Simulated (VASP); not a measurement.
# Dielectric calculation of BAs

System: BAs (2 atoms in the cell).
Method: Kohn-Sham DFT of a periodic cell, PBE, VASP PAW PBE potentials, recommended, no spin polarisation (VASP 6.6.1).

The structure derives from an entry of the Crystallography Open Database. It belongs to a series of runs on one base structure; here: grid = ENCUT=650 k=5x5x5 EDIFF=1e-08 PREC=Accurate LREAL=False SIGMA=0.01.

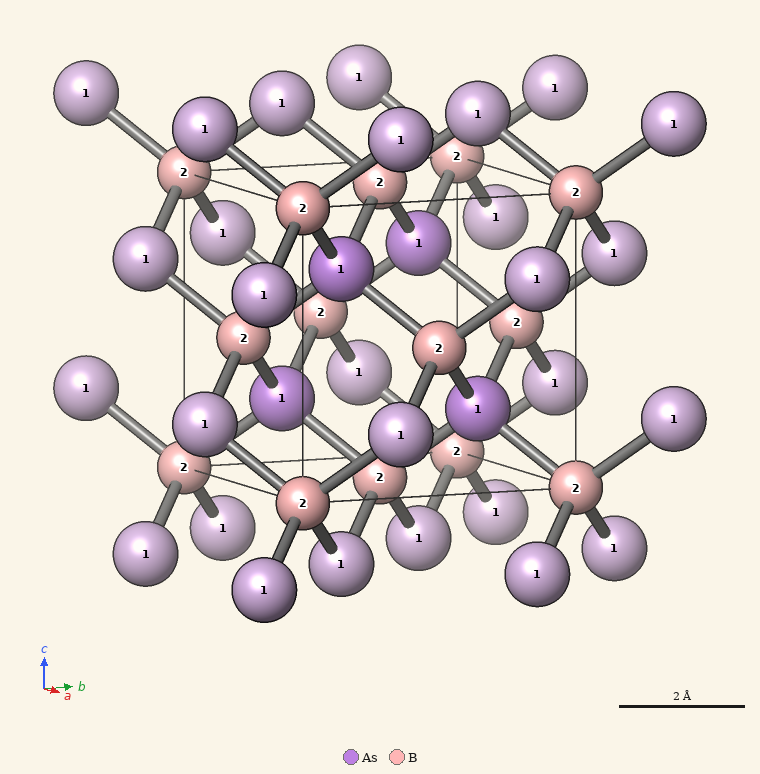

Figure 1. The input geometry (ball-and-stick view of the cell 4 times as large as that of the calculation, set on its symmetry axes, seen slightly off an axis; neighbours outside the cell are drawn fainter; atoms are numbered from 1 in the order of the input). Near neighbours in the crystal (not all of them lie inside the picture): As has 4 B at 2.07 Å; B has 4 As at 2.07 Å.

INCAR
```
SYSTEM = BAs
ALGO = Normal
EDIFF = 1E-8
ENCUT = 650
GGA = PE
ISIF = 2
ISMEAR = 0
LASPH = .True.
LCHARG = .False.
LEPSILON = .True.
LREAL = .False.
LWAVE = .False.
NELM = 100
PREC = Accurate
SIGMA = 0.01
```

KPOINTS
```
k-points
0
Gamma
  5 5 5
  0 0 0
```

POSCAR
```
BAs
1.0
    0.0000000000      2.3885000000      2.3885000000
    2.3885000000      0.0000000000      2.3885000000
    2.3885000000      2.3885000000      0.0000000000
As B
1 1
Direct
    0.7500000000      0.7500000000      0.7500000000
    0.0000000000      0.0000000000      0.0000000000
```

Command:
```bash
cat potpaw_PBE.64/As/POTCAR potpaw_PBE.64/B/POTCAR > POTCAR
mpirun -np 1 vasp_std > vasp.out
```

OSZICAR
```
N       E                     dE             d eps       ncg     rms          rms(c)
DAV:   1     0.135017555458E+02    0.13502E+02   -0.44675E+03   160   0.105E+03
DAV:   2    -0.116253610450E+02   -0.25127E+02   -0.24121E+02   248   0.116E+02
DAV:   3    -0.120031957691E+02   -0.37783E+00   -0.37783E+00   160   0.176E+01
DAV:   4    -0.120047687301E+02   -0.15730E-02   -0.15730E-02   256   0.938E-01
DAV:   5    -0.120047704490E+02   -0.17188E-05   -0.17190E-05   168   0.142E-02    0.496E+00
DAV:   6    -0.114199678913E+02    0.58480E+00   -0.18832E+00   168   0.712E+00    0.245E+00
DAV:   7    -0.113584081514E+02    0.61560E-01   -0.20792E-01   216   0.277E+00    0.967E-01
DAV:   8    -0.113512314751E+02    0.71767E-02   -0.22545E-02   176   0.107E+00    0.116E-01
DAV:   9    -0.113515996726E+02   -0.36820E-03   -0.61644E-04   208   0.202E-01    0.670E-02
DAV:  10    -0.113518000836E+02   -0.20041E-03   -0.30790E-04   192   0.131E-01    0.161E-02
[... 76 further cycles ...]
RMM:   1    -0.868145758951E+00   -0.86815E+00   -0.42889E+00   878   0.395E+00
RMM:   2    -0.891604451879E+00   -0.23459E-01   -0.15330E-02   688   0.590E-01    0.140E+00
RMM:   3    -0.884536420450E+00    0.70680E-02   -0.76290E-03   685   0.620E-01    0.824E-01
RMM:   4    -0.927390389030E+00   -0.42854E-01   -0.11320E-02   680   0.798E-01    0.852E-02
RMM:   5    -0.933764910436E+00   -0.63745E-02   -0.26771E-04   696   0.129E-01    0.131E-02
RMM:   6    -0.934217641262E+00   -0.45273E-03   -0.64864E-06   719   0.206E-02    0.622E-03
RMM:   7    -0.934508701244E+00   -0.29106E-03   -0.30634E-06   691   0.149E-02    0.563E-04
RMM:   8    -0.934524264816E+00   -0.15564E-04   -0.17544E-07   744   0.121E-03    0.245E-04
RMM:   9    -0.934520956019E+00    0.33088E-05    0.49454E-08   692   0.547E-04    0.420E-05
RMM:  10    -0.934521078124E+00   -0.12210E-06    0.29294E-07   629   0.144E-04    0.775E-06
```

Parts of OUTCAR
```
SYSTEM = BAs
   EDIFF = 1E-8
   ENCUT = 650
   GGA = PE
   ISIF = 2
   ISMEAR = 0
   LASPH = .True.
   LEPSILON = .True.
   LREAL = .False.
   NELM = 100
   PREC = Accurate

 Found     10 irreducible k-points:

 Following reciprocal coordinates:
            Coordinates               Weight
  0.000000  0.000000  0.000000      1.000000
  0.200000  0.000000  0.000000      8.000000
  0.400000  0.000000  0.000000      8.000000
  0.200000  0.200000  0.000000      6.000000
  0.400000  0.200000  0.000000     24.000000
 -0.400000  0.200000  0.000000     24.000000
   k-points           NKPTS =     10   k-points in BZ     NKDIM =     10   number of bands    NBANDS=      8
   number of dos      NEDOS =    301   number of ions     NIONS =      2
   total plane-waves  NPLWV =  21952
   dimension x,y,z NGX =    28 NGY =   28 NGZ =   28
   dimension x,y,z NGXF=    56 NGYF=   56 NGZF=   56
   ions per type =               1   1
   NGX,Y,Z   is equivalent  to a cutoff of  13.78, 13.78, 13.78 a.u.
   NGXF,Y,Z  is equivalent  to a cutoff of  27.56, 27.56, 27.56 a.u.
 SYSTEM =  BAs
   PREC   = accura    normal or accurate (medium, high low for compatibility)
   ISTART =      0    job   : 0-new  1-cont  2-samecut
   ICHARG =      2    charge: 1-file 2-atom 10-const
   ISPIN  =      1    spin polarized calculation?
   LNONCOLLINEAR =      F non collinear calculations
   LSORBIT =      F    spin-orbit coupling
   LASPH  =      T    aspherical Exc in radial PAW
   ENCUT  =  650.0 eV  47.77 Ry    6.91 a.u.   7.02  7.02  7.02*2*pi/ulx,y,z
   NELM   =    100;   NELMIN=  2; NELMDL= -5     # of ELM steps
   EDIFF  = 0.1E-07   stopping-criterion for ELM
   LREAL  =      F    real-space projection
   EDIFFG = 0.1E-06   stopping-criterion for IOM
   NSW    =      0    number of steps for IOM
   IBRION =     -1    ionic relax: 0-MD 1-quasi-New 2-CG
   NFREE  =      0    steps in history (QN), initial steepest desc. (CG)
   ISIF   =      2    stress and relaxation
   ISYM   =      2    0-nonsym 1-usesym 2-fastsym
   POTIM  = 0.5000    time-step for ionic-motion
   TEBEG  =    0.0;   TEEND  =   0.0 temperature during run
   PSTRESS=    0.0 pullay stress
   NELECT =       8.0000    total number of electrons
   NUPDOWN=      -1.0000    fix difference up-down
   EMIN   =  10.00;   EMAX   =-10.00  energy-range for DOS
   EFERMI =   0.00;   METHOD = LEGACY
   ISMEAR =     0;   SIGMA  =   0.01  broadening in eV -4-tet -1-fermi 0-gaus
   EFERMI_NEDOS =   21; number of points for ismear=-14 and -15
   IALGO  =     38    algorithm
   IMIX   =      4    mixing-type and parameters
     AMIX     =   0.40;   BMIX     =  1.00
     AMIX_MAG =   1.60;   BMIX_MAG =  1.00
  volume/ion in A,a.u.               =      13.63        91.95
  Fermi-wavevector in a.u.,A,eV,Ry     =   1.088018  2.056057 16.106360  1.183784
  Thomas-Fermi vector in A             =   2.224191
   LORBIT       =      0    0 simple, 1 ext, 2 COOP (PROOUT), +10 PAW based schemes
   GGA     = PE    functional components
   LHFCALC =     F    Hartree Fock is set to
   AEXX    =    0.0000 exact exchange contribution
   IVDW    =     0    specifies the selected vdW correction
   LEPSILON=     T    determine dielectric tensor
   LRPA    =     F    only Hartree local field effects (RPA)
 non-spin polarized calculation
 Gauss-broadening in eV      SIGMA  =   0.01
  energy-cutoff  :      650.00
  volume of cell :       27.25
 maximum number of plane-waves:      1032
   NGX = 13   NGY = 13   NGZ = 13

--------------------------------------- Ionic step        1  -------------------------------------------

 number of electron       8.0000000 magnetization

 E-fermi :   6.2133     XC(G=0): -10.5759     alpha+bet :-12.1666

 val. band max:        6.1412892618   @ k =   0.0000   0.0000   0.0000
 cond. band min:       7.3113367195   @ k =   0.4000   0.4000   0.0000
 fundamental gap:      1.1700474578
 Fermi energy:         6.2132791705

 k-point     1 :       0.0000    0.0000    0.0000
  band No.  band energies     occupation
      1      -9.2642      2.00000
      2       6.1413      2.00000
      3       6.1413      2.00000
      4       6.1413      2.00000
      5       9.4112      0.00000
      6       9.4112      0.00000
      7       9.4112      0.00000
      8      10.8297      0.00000

 k-point     2 :       0.2000    0.0000    0.0000
  band No.  band energies     occupation
      1      -8.6156      2.00000
      2       2.3778      2.00000
      3       5.2636      2.00000
      4       5.2636      2.00000
      5       9.3477      0.00000
      6      10.5266      0.00000
      7      10.5266      0.00000
      8      13.3238      0.00000

 k-point     3 :       0.4000    0.0000    0.0000
  band No.  band energies     occupation
      1      -6.9283      2.00000
      2      -1.7907      2.00000
      3       4.4289      2.00000
      4       4.4289      2.00000
      5       8.8939      0.00000
      6      10.9533      0.00000
      7      10.9533      0.00000
      8      14.9983      0.00000

 k-point     4 :       0.2000    0.2000    0.0000
  band No.  band energies     occupation
      1      -8.3955      2.00000
      2       3.1453      2.00000
      3       4.0060      2.00000
      4       4.0060      2.00000
      5       8.1271      0.00000
      6      11.4548      0.00000
      7      12.4681      0.00000
      8      12.4681      0.00000

 k-point     5 :       0.4000    0.2000    0.0000
  band No.  band energies     occupation
      1      -6.9947      2.00000
      2      -0.3948      2.00000
      3       2.6591      2.00000
      4       3.2621      2.00000
      5       8.7382      0.00000
      6      11.5435      0.00000
      7      12.9466      0.00000
      8      13.4116      0.00000

 k-point     6 :      -0.4000    0.2000    0.0000
  band No.  band energies     occupation
      1      -5.9721      2.00000
      2      -2.1053      2.00000
      3       1.5887      2.00000
      4       3.6318      2.00000
      5       9.2117      0.00000
      6      12.2543      0.00000
      7      12.6372      0.00000
      8      15.2180      0.00000

 [... further k-points ...]

  FORCE on cell =-STRESS in cart. coord.  units (eV):
  Direction    XX          YY          ZZ          XY          YZ          ZX
  --------------------------------------------------------------------------------------
  -------------------------------------------------------------------------------------
  Total        0.6102694      0.6102694      0.6102694     -0.0000000     -0.0000000      0.0000000
  in kB       35.8778509     35.8778509     35.8778509     -0.0000000     -0.0000000      0.0000000
  external PRESSURE =      35.8778509 kB  Pullay stress =       0.0000000 kB

 VOLUME and BASIS-vectors are now :
 -----------------------------------------------------------------------------
  energy-cutoff  :      650.00
  volume of cell :       27.25
      direct lattice vectors                 reciprocal lattice vectors
     0.000000000  2.388500000  2.388500000    -0.209336404  0.209336404  0.209336404
     2.388500000  0.000000000  2.388500000     0.209336404 -0.209336404  0.209336404
     2.388500000  2.388500000  0.000000000     0.209336404  0.209336404 -0.209336404

 POSITION                                       TOTAL-FORCE (eV/Angst)
 -----------------------------------------------------------------------------------
      3.58275      3.58275      3.58275        -0.000000     -0.000000     -0.000000
      0.00000      0.00000      0.00000         0.000000      0.000000      0.000000
 -----------------------------------------------------------------------------------
    total drift:                                0.000000      0.000000      0.000000

  FREE ENERGIE OF THE ION-ELECTRON SYSTEM (eV)
  ---------------------------------------------------
  free  energy   TOTEN  =       -11.3518057898 eV

  energy  without entropy=      -11.3518057898  energy(sigma->0) =      -11.35180579

 HEAD OF MICROSCOPIC STATIC DIELECTRIC TENSOR (INDEPENDENT PARTICLE, excluding Hartree and local field effects)
 ------------------------------------------------------
          12.841804     0.000000    -0.000000
          -0.000000    12.841804     0.000000
          -0.000000     0.000000    12.841804
 ------------------------------------------------------

 Free energy of the ion-electron system (eV)
  ---------------------------------------------------
  ---------------------------------------------------
  free energy    TOTEN  =        -0.93452097 eV

  energy without entropy =       -0.93452097

------------------------ aborting loop because EDIFF is reached ----------------------------------------

--------------------------------------- Ionic step        2  -------------------------------------------

------------------------ aborting loop because EDIFF is reached ----------------------------------------

--------------------------------------- Ionic step        3  -------------------------------------------

 Free energy of the ion-electron system (eV)
  ---------------------------------------------------
  ---------------------------------------------------
  free energy    TOTEN  =        -0.93452108 eV

  energy without entropy =       -0.93452108

------------------------ aborting loop because EDIFF is reached ----------------------------------------

 PIEZOELECTRIC TENSOR FIELD DIRECTION 3  (e Angst)
 -----------------------------------------------------------------------------
     0.00091 -0.08037  0.00000           (  0.00000 -0.11413  0.00000)
    -0.08037  0.00091  0.00000           ( -0.11413  0.00000  0.00000)
     0.00000  0.00000 -0.00233           (  0.00000  0.00000 -0.00000)

 PIEZOELECTRIC TENSOR FIELD DIRECTION 3  (C/m^2)
 -----------------------------------------------------------------------------
     0.00053 -0.04725  0.00000
    -0.04725  0.00053  0.00000
     0.00000  0.00000 -0.00137

 MACROSCOPIC STATIC DIELECTRIC TENSOR (including local field effects in DFT)
 ------------------------------------------------------
          12.523478    -0.000000    -0.000000
           0.000000    12.523478    -0.000000
           0.000000     0.000000    12.523478
 ------------------------------------------------------

 PIEZOELECTRIC TENSOR (including local field effects)  for field in x, y, z        (e  Angst)
          XX          YY          ZZ          XY          YZ          ZX
  --------------------------------------------------------------------------------
  x     0.00000    -0.00000     0.00000     0.00000    -0.06291     0.00000
  y     0.00000     0.00000     0.00000     0.00000     0.00000    -0.06291
  z    -0.00000     0.00000     0.00000    -0.06291     0.00000     0.00000

 PIEZOELECTRIC TENSOR (including local field effects)  for field in x, y, z        (C/m^2)
          XX          YY          ZZ          XY          YZ          ZX
  --------------------------------------------------------------------------------
  x     0.00000    -0.00000     0.00000     0.00000    -0.03699     0.00000
  y     0.00000     0.00000     0.00000     0.00000     0.00000    -0.03699
  z    -0.00000     0.00000     0.00000    -0.03699     0.00000     0.00000

 BORN EFFECTIVE CHARGES (including local field effects) (in |e|, cummulative output)
 ---------------------------------------------------------------------------------
 ion    1
    1     0.47154    -0.00000     0.00000
    2     0.00000     0.47154     0.00000
    3    -0.00000     0.00000     0.47154
 ion    2
    1    -0.47154     0.00000    -0.00000
    2    -0.00000    -0.47154     0.00000
    3     0.00000    -0.00000    -0.47154
```

CONTCAR
```
BAs
   1.00000000000000
     0.0000000000000000    2.3885000000000001    2.3885000000000001
     2.3885000000000001    0.0000000000000000    2.3885000000000001
     2.3885000000000001    2.3885000000000001    0.0000000000000000
  As              B
     1     1
Direct
     0.7500000000000000    0.7500000000000000    0.7500000000000000
     0.0000000000000000    0.0000000000000000    0.0000000000000000

  0.00000000E+00  0.00000000E+00  0.00000000E+00
  0.00000000E+00  0.00000000E+00  0.00000000E+00
```

Summary

- outcome: converged
- space group (tolerance 0.01 Å): F-43m (216)
- electrons treated: 8
- Fermi energy of the self-consistent step: 6.213 eV
- gap on the k-point mesh: 1.17 eV
- ε∞ (xx, yy, zz): 12.52, 12.52, 12.52
- hardware: 1 thread of AMD EPYC 7571, 128 GiB of memory available, shared host
- wall time: 90 s
- peak memory: 0.14 GiB

Remarks

Settings chosen away from the usual ones: grid = ENCUT=650 k=5x5x5 EDIFF=1e-08 PREC=Accurate LREAL=False SIGMA=0.01. The settings depart from the standard set-up of this series, which can bear on the numbers.
